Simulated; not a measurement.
# Band structure of BP

BP in the cubic space group F4̄3m; a = 4.538 Å. The plot shows bands computed with r²SCAN (a plane-wave cutoff of 500 eV and 10 × 10 × 10 k-points). Zero is the top of the valence band.

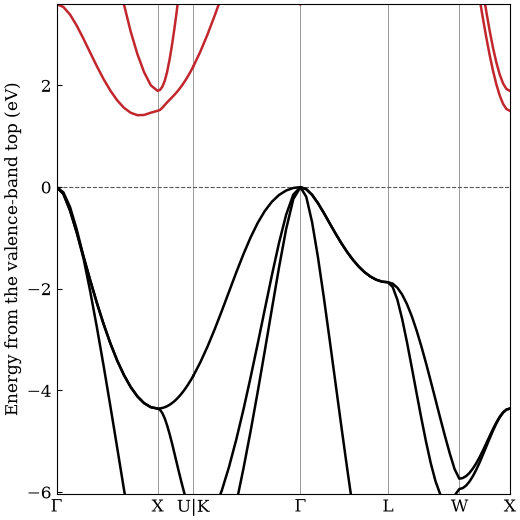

On the lines shown, the highest filled state is at Γ, the lowest empty one between X and Γ (about 20 % of the way from X). That makes an indirect gap of 1.42 eV. Vertical transitions start at 3.60 eV, at Γ.

The run (SCF, bands and DOS, r2SCAN, BP, 2 atoms, k-mesh 10×10×10, cutoff 500 eV, dense mesh 18×18×18) took 6.8 s on 2 threads of Arm Neoverse V1, shared host.
